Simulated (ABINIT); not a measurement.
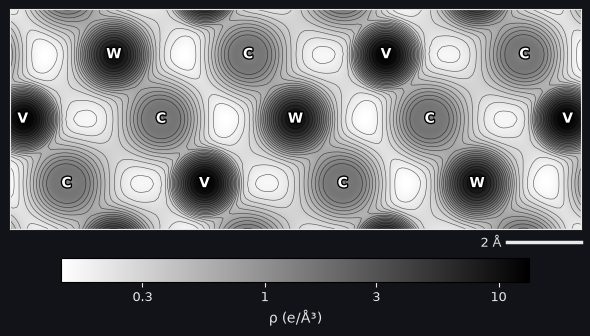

*VWC2. Valence electron density on the (110) plane of the conventional cell.*

Space group R-3m; a structure from a database of computed crystals, not necessarily the ambient phase; computed pressure about −3 GPa in this cell; spin-polarised.

The calculation used ABINIT, Kohn-Sham DFT of a periodic cell, r2SCAN, JTH PAW PBE v2.0.

Core electrons are frozen (PAW), and the valence fields are smoothed inside the atomic spheres.

Describe what can be read from this map.

- The section cuts through W, V and C sites.
- V–C (2.11 Å): the density is about 0.54 e/Å³ at the midpoint.
- W–C (2.17 Å): ρ is about 0.66 e/Å³ halfway.
- Between the atoms the lowest density in this plane is 0.13 e/Å³.

Time and hardware: the r2SCAN band structure behind this (4 atoms in its input) needed 7.3 min of wall time on 4 MPI ranks of Arm Neoverse V2. The command was `mpirun --bind-to none -np 4 abinit run.abi > log 2>&1`. The host was shared with other jobs.
